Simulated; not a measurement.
# NaVSe2: parallel and opposed starts, part 2 of 2

Wanted: the moments of NaVSe2 and the energy of each order that was tried.

Plane-wave spin-polarised DFT; first run at PBEsol with U = 3.2 eV on V d; each input names its own settings.

So far. Step 2 (Start 1: ferro +): The run ends ferromagnetic, with moments up to 1.96 μB.

### Step 3. Run 2 (antiferro q=(0,0,1/2) +−)

Level of this step: PBEsol with U = 3.2 eV on V d; plane-wave spin-polarised DFT, collinear, PAW, self-consistent single point; PAW set soft_1.

Wavevectors q are in fractions of the reciprocal vectors of the first cell as typed.

Opposed moments come next; the k mesh has the same density, so that energies compare.

The shells start from the occupation matrices of the lowest run so far, in the hope that the orders share one orbital state.

This order needs a doubled cell of 8 atoms.

Input file input.yaml:

```yaml
crystal:
  lattice:
    - [1.8815272839, 1.0863002839, 6.7705448474]
    - [-1.8815272839, 1.0863002839, 6.7705448474]
    - [0.0, -4.3452011354, 13.5410896948]
  atoms:
    - { symbol: Na, position: [0.5, 0.5, 0.25] }
    - { symbol: Na, position: [0.5, 0.5, 0.75] }
    - { symbol: V, position: [0.0, 0.0, 0.0], spin: 2.0 }
    - { symbol: V, position: [0.0, 0.0, 0.5], spin: -2.0 }
    - { symbol: Se, position: [0.2638869, 0.2638869, 0.13194345] }
    - { symbol: Se, position: [0.2638869, 0.2638869, 0.63194345] }
    - { symbol: Se, position: [0.7361131, 0.7361131, 0.36805655] }
    - { symbol: Se, position: [0.7361131, 0.7361131, 0.86805655] }
magnetization:
  spin_polarized: true
kpoints:
  mp_grid: { grid: [8, 8, 4] }
hamiltonian:
  xc: pbesol
  hubbard:
    occupation_matrices:
      a1_more:
        matrix:
          - [0.971, -0.0734, 0.0424, 0.016, -0.0275]
          - [-0.0734, 0.3817, 0.0963, 0.1512, -0.0253]
          - [0.0424, 0.0963, 0.4925, 0.1487, 0.1512]
          - [0.016, 0.1512, 0.1487, 0.6915, 0.2898]
          - [-0.0275, -0.0253, 0.1512, 0.2898, 0.358]
      a1_less:
        matrix:
          - [0.0459, -0.0015, 0.0009, -0.0013, 0.0023]
          - [-0.0015, 0.1741, -0.0007, -0.006, -0.0823]
          - [0.0009, -0.0007, 0.1732, -0.0892, -0.006]
          - [-0.0013, -0.006, -0.0892, 0.1215, -0.0022]
          - [0.0023, -0.0823, -0.006, -0.0022, 0.124]
    sites:
      - { site: 2, l: d, u_eff: 3.2, starting_ns: [{ spin: up, occupation_matrix: a1_more }, { spin: down, occupation_matrix: a1_less }] }
      - { site: 3, l: d, u_eff: 3.2, starting_ns: [{ spin: up, occupation_matrix: a1_less }, { spin: down, occupation_matrix: a1_more }] }
    projectors: ortho-atomic
  pseudopotentials: { kind: paw, paw: { folder: soft_1 }, xc_functional: pbe }
scf:
  occupations: { method: fermi_dirac, width: 0.05 }
  lower_state_search: "off"
checkpoint:
  write: ground.run
  compress: false
  write_wavefunctions: false
  write_every: 100000
```

On the command line:

```bash
$ dft run input.yaml --threads 4 --pin off --max-ram 8192MiB --backend cpu --events-out ev --progress --plain --runs-dir out
```

Numbers of over 12 decimals in the logs are rounded to 6 here.

The log of the run:

```text
Warning: crystal.symmetry: narrowed to the stabiliser of the occupation matrices — unitary ops 4 → 2, anti-unitary 4 → 2; lowered by the specified shells (site 2, l: d), (site 3, l: d); largest admitted image defect 2.2e-16, smallest excluded 5.8e-1 — at a splitting's scale: the group the occupation matrices' own texture admits
[...]
Crystal: 8 atoms, lattice volume = 166.060 Å³
Basis set: ecut = 420 eV, 3271 PW (Γ)
Bands: 68, of which v1, the nominal top of the filled ones, is band 54 counted from 1 (53 counted from 0)
Symmetry: 2 space group operations
k-points: 132 of 256
[...]
Starting moments: Σ|m| = 4 μB on 2 of 8 sites
[...]
SCF iter   1: F=—  HF=-30423.043171 eV  |F-HF|=—  |Δ(HF+E_count)|=         —  Δρ=3.78e-2 (↑3.78e-2 ↓3.78e-2)  dr2=5.94e0  dr2_m=5.74e-1  M=0.000 μB ∫|m|=4.882 μB  β_m=1.00  ethr=3.10e-3  ⟨swp⟩=5.3  Hψ=29206  notcnv=0  defer=18
[...]
SCF iter  38: F=-30421.564726 eV  HF=-30421.564726 eV  |F-HF|=6.32e-9  |Δ(HF+E_count)|=   1.66e-7  Δρ=1.92e-6 (↑1.92e-6 ↓1.92e-6)  dr2=1.40e-8  dr2_m=2.53e-9  M=0.000 μB ∫|m|=4.779 μB  ethr=9.26e-11  ⟨swp⟩=3.9  Hψ=23885  notcnv=0
SCF 1 converged in 38 iterations: F = -30421.564726 eV  dr2 = 1.40e-8
[...]
SCF converged after 38 iterations
Magnetization: 0.0000 μB (54.0000 up, 54.0000 down)
Absolute magnetization: 4.7803 μB (∫|ρ↑−ρ↓|, with the PAW one-centre terms)
[...]
Per-site moments (μB) at R_I (Å): [(1.4945739814987103e-17, 1.211068), (-1.260447853218078e-16, 1.211068), (1.920325, 1.068519), (-1.920325, 1.068519), (-0.019976, 1.068519), (0.019976, 1.068519), (0.019976, 1.068519), (-0.019976, 1.068519)]
Free energy (F): -30421.564726 eV
[...]
Internal energy: -30421.564696 eV  (E = F + TS)
E sigma→0 (E₀):  -30421.564711 eV
Entropy (-TS):   -0.000029 eV (-0.004 meV/atom)
Fermi energy:    8.406226 eV
[...]
--- Specified on-site occupations, and those of the state reported ---
  electrons in the specified blocks: 7.0668 specified, 7.0581 found
  site 3 (l=d) ↓: largest change of an orbital's occupation 0.1904; electrons 2.8947 specified, 2.8703 found; spectral distance 0.0197
  site 2 (l=d) ↑: largest change of an orbital's occupation 0.1904; electrons 2.8947 specified, 2.8703 found; spectral distance 0.0197
[...]
Occupation matrices written to <dir>
```

The job ended after 99 s (4 threads of Arm Neoverse V1, shared host; peak memory 2.3 GiB; 6.5 min of CPU time).

Site moment by atom:

```
atom  site moment (μB)
 Na1              0.00
 Na2              0.00
  V3              1.92
  V4             -1.92
 Se5             -0.02
 Se6              0.02
 Se7              0.02
 Se8             -0.02
```

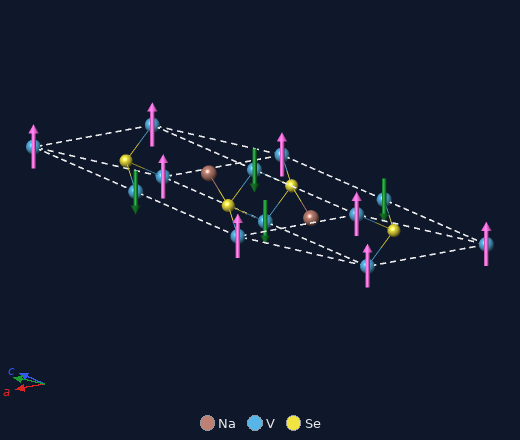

Site moment as arrows, the longest 1.92 μB. Up and down stand for the sign. Arrows give size and sign along the axis of quantisation, drawn up and down the page. The two directions have two colours. Bonds to atoms that aren't drawn are left out. Some periodic images of atoms are drawn too.

The run ends antiferromagnetic, with moments up to 1.92 μB, 5.36 meV an atom above the first run in free energy.

### Step 4. Ranking

Lowest of the starts tried; no proof of the ground state. Ranking, by row:

```
             typed order        final state  order kept  energy over the lowest (meV an atom)  energy (meV a magnetic atom)  largest moment (μB)  net moment (μB a cell)  atoms
                 ferro +      ferromagnetic         yes                                     0                             0                1.961                       2      4
antiferro q=(0,0,1/2) +-  antiferromagnetic         yes                                  5.36                         21.44                 1.92                       0      8
```

### Step 5. Outcome

| Item | Value |
| --- | --- |
| lowest state found | ferromagnetic (typed ferro +) |
| largest site moment in that state | 1.96 μB |
| net moment a cell in that state | 2 μB |
| next state | antiferromagnetic, 21.4 meV a magnetic atom higher |

What this shows: Of the runs that finished, the ferromagnetic state from the start «ferro +» lies lowest, with moments up to 1.96 μB, 21 meV a magnetic atom below the next, an antiferromagnetic state. The moments on V change by no more than 3 % between the orders, so they keep their size.

To bear in mind: Only 2 distinct end states were reached, which is no proof of the ground state: further patterns and wavevectors are not in the ranking. The cell is a computed entry of a database, at its computed volume; whether it is the phase that this substance takes at low temperature was not checked, so the results belong to this structure alone.

[Logs and program files are shortened in this print: banners, set-up blocks, solver, clock and traceback lines can be left out without a mark of their own.]

[Logs are printed without paths, hosts, clocks, repeated set-up lines and the standing remarks that a program may print on its own settings, such as how far it seeks lower states.]

[Hosts, paths, dates, database ids (printed as entryN), source tags and the programs' standing remarks are cut or masked in the printed files.]

[Where a cell is said to come from a database of computed structures, the database is the Materials Project.]
